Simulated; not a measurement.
**EuAl9Co2 (P6/mmm): the equilibrium volume**

Aim: the volume at which the pressure of EuAl9Co2 (P6/mmm) vanishes.

Computed with an electronic-structure code (DFT PBE, scalar-relativistic, plane waves, PAW, unless a step's input says otherwise).

**1. The structure to begin with**

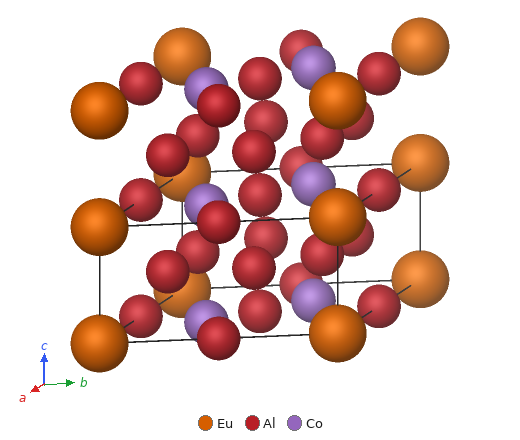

The starting structure, seen slightly off an axis (europium orange, aluminium red, cobalt purple). 1×1×2 cells are drawn. Atoms on the faces are drawn again on the opposite ones.

As a file:

```
CELL_PARAMETERS angstrom
7.89113 0.00000 0.00000
-3.94557 6.83392 0.00000
0.00000 0.00000 3.91095
ATOMIC_POSITIONS crystal
Eu 0.00000 0.00000 0.00000
Al 0.50000 0.00000 0.00000
Al 0.50000 0.50000 0.00000
Al 0.00000 0.50000 0.00000
Al 0.21273 0.42546 0.50000
Al 0.78727 0.21273 0.50000
Al 0.57454 0.78727 0.50000
Al 0.78727 0.57454 0.50000
Al 0.21273 0.78727 0.50000
Al 0.42546 0.21273 0.50000
Co 0.33333 0.66667 0.00000
Co 0.66667 0.33333 0.00000
```

Starting moments: Eu 7.00; Co 1.50 μB.

**2. The first run (PBE, 3×3×6 mesh)**

input.yaml reads:

```yaml
crystal:
  lattice:
    - [7.89113034, 0.0, 0.0]
    - [-3.94556517, 6.83391934, 0.0]
    - [0.0, 0.0, 3.91095051]
  atoms:
    - { symbol: Eu, position: [0.0, 0.0, 0.0], spin: 7.0 }
    - { symbol: Al, position: [0.5, 0.0, 0.0] }
    - { symbol: Al, position: [0.5, 0.5, 0.0] }
    - { symbol: Al, position: [0.0, 0.5, 0.0] }
    - { symbol: Al, position: [0.21273, 0.42546, 0.5] }
    - { symbol: Al, position: [0.78727, 0.21273, 0.5] }
    - { symbol: Al, position: [0.57454, 0.78727, 0.5] }
    - { symbol: Al, position: [0.78727, 0.57454, 0.5] }
    - { symbol: Al, position: [0.21273, 0.78727, 0.5] }
    - { symbol: Al, position: [0.42546, 0.21273, 0.5] }
    - { symbol: Co, position: [0.3333333333, 0.6666666667, 0.0], spin: 1.5 }
    - { symbol: Co, position: [0.6666666667, 0.3333333333, 0.0], spin: 1.5 }
basis:
  ecutwfc: 420
kpoints:
  mp_grid: { grid: [3, 3, 6] }
hamiltonian:
  xc: pbe
scf:
  occupations: { method: gaussian, width: 0.1 }
  lower_state_search: "off"
output:
  forces: true
  stress: true
  eigenvalues: true
  populations: true
  hubbard: { sites: [{ species: Eu, l: f }] }
magnetization:
  spin_polarized: true
```

Run with:

```console
dft run input.yaml --threads 8 --pin off --max-ram 14336MiB --backend cpu --events-out ev --progress --plain --runs-dir out
```

Output:

```text
Warning: RAYON_NUM_THREADS=8 ignored (pool sized by the plan → 8); use --threads N
Eu: projections on atomic orbitals take those of the free atom [Kr 4d10] 4f7 5s2 5p6 5d0 6s2, of charge +0.00 (hamiltonian.pseudopotentials.projection_atoms); the dataset's partial waves leave at most 1.0e-3 of an orbital's norm unspanned inside its sphere
Engine: dft, aarch64-unknown-linux-gnu
Pseudopotentials: kind: paw
Pseudopotential: Eu, paw, valence charge 17, recommended cutoff 420 eV (normal), Eu.paw
Pseudopotential: Al, paw, valence charge 3, recommended cutoff 420 eV (normal), Al.paw
Pseudopotential: Co, paw, valence charge 17, recommended cutoff 420 eV (normal), Co.paw
Functional definition: PBE
  parameter kappa = 0.804
  parameter beta = 0.06672455060314922
  exchange = pbe_x(kappa = kappa, mu = beta*pi^2/3)
  correlation = pbe_c(beta = beta)
Crystal: 12 atoms, lattice volume = 210.907 Å³
Basis set: ecut = 420 eV, 4147 PW (Γ), exchange–correlation on 108×108×54 points (8 copies of the dense FFT grid, shifted against one another)
Bands: 56, of which v1, the nominal top of the filled ones, is band 39 counted from 1 (38 counted from 0)
Symmetry: 24 space group operations
Space group: P6/mmm (ITA 191), of the structure as read, at distance tolerance 6.0e-5 Å
Magnetic group: BNS 191.233 (UNI 1463), of the structure as read, at distance tolerance 6.0e-5 Å
k-points: 12 of 54
Non-local potential: Eu, projectors of the file, l = 0: 3, l = 1: 2, l = 2: 2, l = 3: 3
Non-local potential: Al, projectors of the file, l = 0: 2, l = 1: 2, l = 2: 1
Non-local potential: Co, projectors of the file, l = 0: 3, l = 1: 2, l = 2: 3, l = 3: 1
PAW form: soft (Blöchl's): semilocal exchange-correlation on the pseudo side does not see the compensation charge
PAW one-centre angular grid: Eu, 590 points (default); XC on 64 Gauss nodes
PAW one-centre angular grid: Al, 110 points (default); XC on 64 Gauss nodes
PAW one-centre angular grid: Co, 590 points (default); XC on 64 Gauss nodes
Initial density: superposition of atomic densities (chi_scale 0.1, normalization cell)
Starting moments: Σ|m| = 10 μB on 3 of 12 sites
Initial wavefunctions: pseudopotential atomic-orbital guess
Functional: x = pbe(κ = 0.804, μ = 0.2195149727645171), c = pbe(β = 0.06672455060314922)
SCF iter   1: F=—  HF=-23865.321710 eV  |F-HF|=—  |Δ(HF+E_count)|=         —  Δρ=1.58e-1 (↑1.37e-1 ↓1.58e-1)  dr2=5.79e1  dr2_m=3.31e1  M=7.379 μB ∫|m|=7.990 μB  β_m=0.30  ethr=3.10e-3  ⟨swp⟩=7.1  Hψ=5839  notcnv=0
preconditioner: auto → Kerker (q_TF=auto, 2.311 Å⁻¹)  [metal: Δε(μ)=0.035 eV  Ē_g=7.092 eV  σ=0.100 eV  W_gap=0.20  n_scr=44 (ndim 8)  ℏωp=19.3 eV  f_vac=0.000  D(μ)=3.77/eV (n_scr^D=14)]
spin=Collinear: Kerker preconditioning applied to the charge; magnetization (m = ρ↑ − ρ↓) channel mixes plain (no charge-response kernel on spin).
SCF iter   2: F=—  HF=-23863.344201 eV  |F-HF|=—  |Δ(HF+E_count)|=    1.98e0  Δρ=1.25e-1 (↑1.25e-1 ↓8.44e-2)  dr2=1.85e1  dr2_m=1.44e1  M=7.489 μB ∫|m|=8.374 μB  β_m=0.30  ethr=3.10e-3  ⟨swp⟩=3.4  Hψ=3195  notcnv=0  defer=197
SCF iter   3: F=—  HF=-23862.514431 eV  |F-HF|=—  |Δ(HF+E_count)|=   8.30e-1  Δρ=7.35e-2 (↑3.00e-2 ↓7.35e-2)  dr2=2.26e1  dr2_m=4.19e0  M=6.355 μB ∫|m|=7.276 μB  β_m=0.30  ethr=3.10e-3  ⟨swp⟩=2.8  Hψ=2767  notcnv=0  defer=206
SCF iter   4: F=—  HF=-23862.137286 eV  |F-HF|=—  |Δ(HF+E_count)|=   3.77e-1  Δρ=7.61e-2 (↑7.61e-2 ↓4.38e-2)  dr2=5.28e0  dr2_m=6.59e0  M=7.517 μB ∫|m|=8.008 μB  β_m=0.30  ethr=3.10e-3  ⟨swp⟩=3.3  Hψ=2823  notcnv=0  defer=178
SCF iter   5: F=—  HF=-23861.856588 eV  |F-HF|=—  |Δ(HF+E_count)|=   2.81e-1  Δρ=6.85e-2 (↑6.85e-2 ↓3.40e-2)  dr2=1.23e1  dr2_m=3.22e0  M=7.449 μB ∫|m|=8.149 μB  β_m=0.30  ethr=3.10e-3  ⟨swp⟩=3.8  Hψ=2791  notcnv=0  defer=166
SCF iter   6: F=—  HF=-23861.257643 eV  |F-HF|=—  |Δ(HF+E_count)|=   5.99e-1  Δρ=4.06e-2 (↑4.06e-2 ↓2.51e-2)  dr2=1.13e0  dr2_m=1.92e0  M=7.370 μB ∫|m|=7.880 μB  β_m=0.30  ethr=3.10e-3  ⟨swp⟩=3.2  Hψ=2079  notcnv=0  defer=183
SCF iter   7: F=—  HF=-23861.156318 eV  |F-HF|=—  |Δ(HF+E_count)|=   1.01e-1  Δρ=2.80e-2 (↑2.80e-2 ↓1.42e-2)  dr2=1.26e0  dr2_m=6.79e-1  M=7.273 μB ∫|m|=7.771 μB  β_m=0.30  ethr=1.45e-3  ⟨swp⟩=3.6  Hψ=2851  notcnv=0  defer=193
SCF iter   8: F=—  HF=-23861.100656 eV  |F-HF|=—  |Δ(HF+E_count)|=   5.57e-2  Δρ=1.30e-2 (↑1.15e-2 ↓1.30e-2)  dr2=1.72e-2  dr2_m=2.85e-1  M=7.099 μB ∫|m|=7.598 μB  β_m=0.30  ethr=1.45e-3  ⟨swp⟩=2.2  Hψ=1643  notcnv=0  defer=193
Mixer restart at iter 8: flushing history
spin-set hold released at iteration 8 (site moments contracting): the magnetisation degrees of freedom join the quasi-Newton model from the next iteration; the mixer history was flushed
SCF iter   9: F=—  HF=-23861.114597 eV  |F-HF|=—  |Δ(HF+E_count)|=   1.39e-2  Δρ=1.30e-2 (↑1.30e-2 ↓1.07e-2)  dr2=6.37e-2  dr2_m=2.64e-1  M=7.175 μB ∫|m|=7.599 μB  β_m=0.30  ethr=2.20e-5  ⟨swp⟩=2.1  Hψ=2050  notcnv=0  defer=193
SCF iter  10: F=—  HF=-23861.117213 eV  |F-HF|=—  |Δ(HF+E_count)|=   2.62e-3  Δρ=8.94e-3 (↑7.23e-3 ↓8.94e-3)  dr2=5.99e-3  dr2_m=1.25e-1  M=7.055 μB ∫|m|=7.498 μB  β_m=0.53  ethr=2.20e-5  ⟨swp⟩=2.2  Hψ=2227  notcnv=0  defer=193
SCF iter  11: F=—  HF=-23861.150777 eV  |F-HF|=—  |Δ(HF+E_count)|=   3.36e-2  Δρ=9.61e-3 (↑9.61e-3 ↓2.78e-3)  dr2=2.29e-1  dr2_m=2.98e-2  M=6.914 μB ∫|m|=7.314 μB  β_m=0.48  ethr=7.68e-6  ⟨swp⟩=2.5  Hψ=2316  notcnv=0  defer=193
SCF iter  12: F=—  HF=-23861.149017 eV  |F-HF|=—  |Δ(HF+E_count)|=   1.76e-3  Δρ=1.04e-2 (↑1.04e-2 ↓5.10e-3)  dr2=3.39e-1  dr2_m=6.42e-2  M=6.774 μB ∫|m|=7.160 μB  β_m=0.54  ethr=7.68e-6  ⟨swp⟩=2.3  Hψ=2393  notcnv=0  defer=193
SCF iter  13: F=—  HF=-23861.145160 eV  |F-HF|=—  |Δ(HF+E_count)|=   3.86e-3  Δρ=5.43e-3 (↑5.43e-3 ↓3.25e-4)  dr2=7.27e-2  dr2_m=1.43e-2  M=6.985 μB ∫|m|=7.238 μB  β_m=0.77  ethr=7.68e-6  ⟨swp⟩=2.4  Hψ=2276  notcnv=0  defer=193
SCF iter  14: F=—  HF=-23861.143850 eV  |F-HF|=—  |Δ(HF+E_count)|=   1.31e-3  Δρ=4.47e-3 (↑4.47e-3 ↓7.23e-4)  dr2=5.68e-2  dr2_m=9.03e-3  M=6.969 μB ∫|m|=7.218 μB  β_m=0.89  ethr=7.68e-6  ⟨swp⟩=1.6  Hψ=1384  notcnv=0  defer=193
SCF iter  15: F=—  HF=-23861.140822 eV  |F-HF|=—  |Δ(HF+E_count)|=   3.03e-3  Δρ=2.24e-3 (↑2.24e-3 ↓1.54e-4)  dr2=1.39e-2  dr2_m=2.42e-3  M=6.937 μB ∫|m|=7.197 μB  β_m=0.50  ethr=7.68e-6  ⟨swp⟩=2.1  Hψ=1555  notcnv=0  defer=193
SCF iter  16: F=—  HF=-23861.139868 eV  |F-HF|=—  |Δ(HF+E_count)|=   9.55e-4  Δρ=4.50e-4 (↑4.50e-4 ↓8.14e-5)  dr2=6.70e-4  dr2_m=9.84e-5  M=6.907 μB ∫|m|=7.182 μB  β_m=0.35  ethr=7.68e-6  ⟨swp⟩=1.6  Hψ=1244  notcnv=0  defer=193
SCF iter  17: F=—  HF=-23861.139829 eV  |F-HF|=—  |Δ(HF+E_count)|=   3.90e-5  Δρ=6.24e-5 (↑6.24e-5 ↓4.74e-5)  dr2=2.70e-5  dr2_m=1.09e-6  M=6.900 μB ∫|m|=7.178 μB  β_m=0.49  ethr=8.60e-7  ⟨swp⟩=1.0  Hψ=1151  notcnv=0  defer=193
SCF iter  18: F=—  HF=-23861.140062 eV  |F-HF|=—  |Δ(HF+E_count)|=   2.33e-4  Δρ=1.23e-4 (↑1.23e-4 ↓4.17e-5)  dr2=5.02e-5  dr2_m=7.01e-6  M=6.901 μB ∫|m|=7.179 μB  β_m=0.49  ethr=3.46e-8  ⟨swp⟩=1.9  Hψ=1326  notcnv=0  defer=193
SCF iter  19: F=—  HF=-23861.140060 eV  |F-HF|=—  |Δ(HF+E_count)|=   2.04e-6  Δρ=1.79e-5 (↑1.79e-5 ↓7.06e-6)  dr2=9.36e-7  dr2_m=1.68e-7  M=6.899 μB ∫|m|=7.178 μB  β_m=0.54  ethr=3.46e-8  ⟨swp⟩=1.5  Hψ=1237  notcnv=0  defer=193
SCF iter  20: F=-23861.140060 eV  HF=-23861.140060 eV  |F-HF|=5.67e-8  |Δ(HF+E_count)|=   1.19e-8  Δρ=4.47e-6 (↑4.47e-6 ↓1.80e-6)  dr2=7.82e-8  dr2_m=7.03e-9  M=6.900 μB ∫|m|=7.178 μB  ethr=1.28e-10  ⟨swp⟩=13.1  Hψ=7533  notcnv=0
SCF 1 converged in 20 iterations: F = -23861.140060 eV  dr2 = 7.82e-8
SCF converged after 20 iterations
Magnetization: 6.8996 μB (42.4498 up, 35.5502 down)
Absolute magnetization: 7.1846 μB (∫|ρ↑−ρ↓|, with the PAW one-centre terms)
Spin contamination: 0.1543 ħ² per cell (⟨S²⟩ above its minimum at these occupations)
Per-site moments (μB) at R_I (Å): [(6.849585641940932, 1.4453863844311172), (-0.002289052923466703, 0.9396639091822216), (-0.002289052923466734, 0.939663909182222), (-0.0022890529234655486, 0.9396639091822212), (-0.006717786621380291, 1.0549894440466354), (-0.00671778662138027, 1.0549894440466352), (-0.006717786621380737, 1.0549894440466356), (-0.006717786621380412, 1.0549894440466354), (-0.006717786621380452, 1.0549894440466354), (-0.006717786621380445, 1.0549894440466356), (-0.005661315084003832, 0.9396639091822216), (-0.005661315084003989, 0.9396639091822212)]
Free energy (F): -23861.140060 eV
Harris-Foulkes:  -23861.140060 eV  (|F-HF|=5.67e-8)
Internal energy: -23861.112117 eV  (E = F + TS)
E sigma→0 (E₀):  -23861.126088 eV
Entropy (-TS):   -0.027943 eV (-2.329 meV/atom)
Fermi energy:    9.065376 eV
--- Per-component energies (eV) ---
  E_band       = -725.520909
  E_kinetic    = 1476.065423
  E_local      = -11931.823840  (includes V_loc(G=0)·N_el)
  E_nonlocal   = 1473.652505
  E_hartree    = 5187.094426
  E_xc         = -855.886077
  E_vxc        = -877.946558  (∫ρ·V_xc dr)
  E_paw        = -13628.257599  (= ΣΔE_a)
  E_vpaw       = -1239.652344  (= ΣTr[D̂ρ^β])
  E_aug_tail   = 0.000140  (compensation charges beyond the density's cutoff)
  E_ewald      = -5581.957094
  E_smearing   = -0.027943  (= −TS)
  E_closure    = 0.000000  (closes the sum)
  Σ components = -23861.140060   (vs F -23861.140060, Δ=0.00e0)
--- Forces (eV/Å), atoms counted from 1 ---
  atom   1  Eu     0.00000000     0.00000000     0.00000000
  atom   2  Al    -0.00000000     0.00000000     0.00000000
  atom   3  Al     0.00000000     0.00000000     0.00000000
  atom   4  Al     0.00000000     0.00000000     0.00000000
  atom   5  Al    -0.00000000    -0.05131140     0.00000000
  atom   6  Al     0.04443698    -0.02565570     0.00000000
  atom   7  Al     0.04443698     0.02565570     0.00000000
  atom   8  Al    -0.00000000     0.05131140     0.00000000
  atom   9  Al    -0.04443698     0.02565570     0.00000000
  atom  10  Al    -0.04443698    -0.02565570     0.00000000
  atom  11  Co     0.00000000     0.00000000     0.00000000
  atom  12  Co     0.00000000    -0.00000000     0.00000000
  max |Σ_I F_I| component: 4.86e-17 eV/Å
--- Stress (GPa, compression-positive) ---
       -0.352304      -0.000000       0.000000
        0.000000      -0.352304       0.000000
        0.000000       0.000000      -1.909887
  P = ⅓ Tr σ = -0.8715 GPa (-8.715 kbar)
--- Band table (eV; the first three rows and the last of 24) ---
  k-point 0 ↑: bands = ["-85.6345", "-85.6344", "-48.9997", "-48.9997", "-48.9991", "-48.9991", "-48.8344", "-48.8344", "-32.4055", "-11.2037", "-11.2037", "-11.0232", "-1.1510", "1.3795", "1.5187", "1.5187", "3.0580", "3.0580", "4.8126", "6.2434", "6.4504", "6.4504", "6.6625", "6.6625", "6.7142", "6.8063", "6.8063", "7.0990", "7.0990", "7.5603", "7.7547", "8.4773", "8.4773", "8.7086", "8.7423", "8.7423", "8.8041", "8.8628", "8.9051", "8.9051", "9.4881", "9.4881", "9.7716", "9.9600", "10.3260", "10.8880", "10.8880", "10.8924", "10.8924", "11.3463", "11.3463", "12.1343", "12.3284", "12.3284", "12.6142", "12.6142"]
  k-point 1 ↑: bands = ["-85.6345", "-85.6344", "-48.9997", "-48.9997", "-48.9991", "-48.9991", "-48.8346", "-48.8346", "-32.4029", "-11.1963", "-11.1963", "-11.0834", "-0.8778", "1.6532", "1.7592", "1.7592", "3.2555", "3.2555", "4.9828", "5.2478", "6.2596", "6.2596", "6.5401", "6.5621", "6.5621", "6.6937", "6.6937", "7.1437", "7.1437", "7.4571", "7.9743", "8.1417", "8.1417", "8.6979", "8.6979", "8.7080", "8.7524", "8.7695", "8.8169", "8.8169", "8.8790", "9.2126", "9.2126", "9.7976", "9.7976", "10.0681", "10.3719", "10.3719", "11.0914", "11.6518", "11.6518", "12.7534", "12.7534", "12.9496", "13.0325", "13.5071"]
  k-point 2 ↑: bands = ["-85.6345", "-85.6344", "-48.9997", "-48.9997", "-48.9991", "-48.9991", "-48.8349", "-48.8349", "-32.3977", "-11.2009", "-11.1815", "-11.1815", "-0.0741", "2.4482", "2.4625", "2.4625", "3.0762", "3.8028", "3.8028", "5.1152", "5.1152", "5.4837", "5.9911", "6.1898", "6.1898", "6.8501", "6.8501", "7.1672", "7.1672", "7.2595", "7.2595", "7.7056", "7.8511", "8.2237", "8.2237", "8.5081", "8.7028", "8.7167", "8.7167", "8.7216", "8.7792", "8.7792", "9.0299", "9.8896", "10.2686", "10.2686", "10.6668", "10.6668", "10.9236", "11.6887", "11.6887", "11.9600", "12.0127", "12.0127", "13.0844", "13.0844"]
  k-point 11 ↓: bands = ["-85.6385", "-85.6385", "-49.0008", "-49.0005", "-49.0005", "-49.0002", "-48.8450", "-48.8450", "-29.3100", "-8.9955", "-8.8761", "-8.8761", "1.6162", "1.6162", "2.2971", "2.2971", "2.8368", "3.7217", "4.7346", "4.7346", "5.7005", "5.8782", "5.9815", "6.0895", "6.0895", "6.5362", "6.5362", "6.9791", "7.0096", "7.0096", "7.7284", "7.7284", "7.8724", "7.8724", "7.9364", "8.0135", "9.2329", "9.6391", "9.6391", "9.8700", "9.8700", "10.6009", "11.6544", "11.8589", "11.8589", "12.7360", "13.1980", "13.1980", "13.2904", "13.3444", "13.5225", "13.5225", "13.5531", "13.6904", "13.7229", "13.7229"]
--- Löwdin populations: 12 sites ---
  site symbol       q [e]    m [muB]
     0     Eu     16.7258     7.0235
     1     Al      3.0086    -0.0072
     2     Al      3.0086    -0.0072
     3     Al      3.0086    -0.0072
     4     Al      3.0660    -0.0157
     5     Al      3.0660    -0.0157
     6     Al      3.0660    -0.0157
     7     Al      3.0660    -0.0157
     8     Al      3.0660    -0.0157
     9     Al      3.0660    -0.0157
    10     Co     16.6656    -0.0038
    11     Co     16.6656    -0.0038
  spilling = 0.006686 (of n_electrons = 78.000000)
--- Occupation matrices: 1 shell (Löwdin-built; ε = 2.00e-2, provisional) ---
  Eu0 f_4F: site group D6h (6/mmm)
  Eu0 f_4F up     Tr n = 6.8577  λ = 0.967 0.967 0.979 0.984 0.984 0.984 0.992  [7× z3 0.14 E1u(0.29)]
  Eu0 f_4F dn     Tr n = 0.0263  λ = 0.001 0.003 0.003 0.004 0.004 0.005 0.005  [7× z3 0.14 E1u(0.29)]
  Tr n, λ and their labels are of the run-group-symmetrised matrices; stabiliser: 24 of 48 elements of G0×{1,Θ} (closed), max defect 1.9e-15 at τ = 4.2e-3
```

It took 8.2 s on 8 threads of Arm Neoverse V1, shared host; peak memory 1 GiB.

Read off: volume 17.576 Å³/atom, pressure -0.87 GPa, a metal on this mesh, spin moments in the atoms' spheres Eu 6.85 μB.

[end of part 1 of 2]
